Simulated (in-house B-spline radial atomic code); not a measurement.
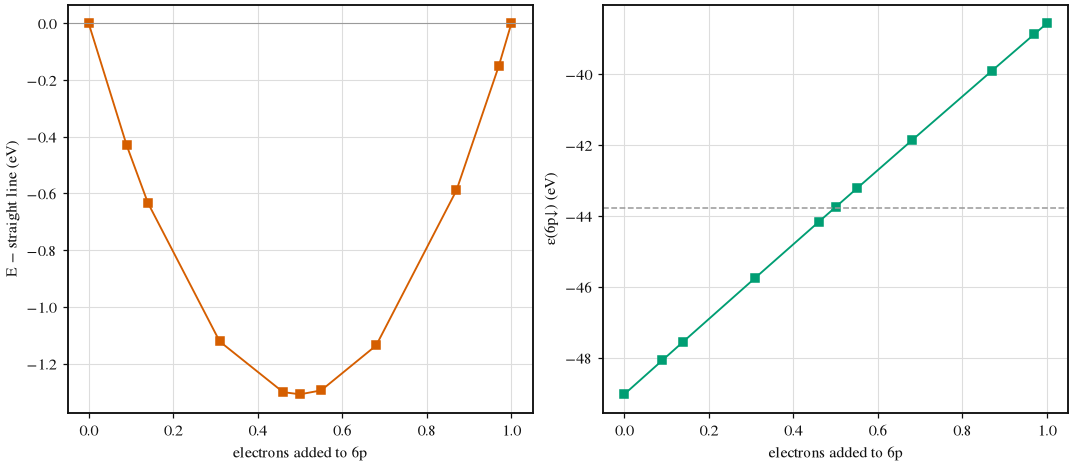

Computed with an in-house B-spline radial code: scalar-relativistic (spin-free one-electron X2C) BLYP, spin-polarised, spherical fractional occupations, Fermi nucleus, basis-set limit. The occupation of the 6p shell is varied from Ra⁴⁺ ([Xe] 4f14 5d10 6s2 6p4 (high spin)) to Ra³⁺ ([Xe] 4f14 5d10 6s2 6p5 (high spin)), with spherical fractional occupations. The plot shows the total energy less the straight line between the end points, and the eigenvalue of 6p↓ (the dashed line is minus the energy to take the whole electron out).

**What does the shape say about the method?**

The curve is convex (below the straight line), with the largest deviation among the points computed, −1.31 eV, at 0.5. The end points differ by 43.8 eV, the energy to take the electron out. The eigenvalue, which is the slope of the energy (Janak's theorem), moves from −49.0 eV at 0 to −38.6 eV at 1; for a straight line it would stay constant, and a parabola would sag by an eighth of this change, scaled to a whole electron, 1.31 eV. Convexity is the mark of the delocalisation error, which puts fractional charges too low; for p, d and f shells the spherical spreading of the fraction adds to it.

Time and hardware: 11 timed runs behind this took 0.13 to 0.23 s of wall time each (median 0.14 s), on one thread (processor not recorded).
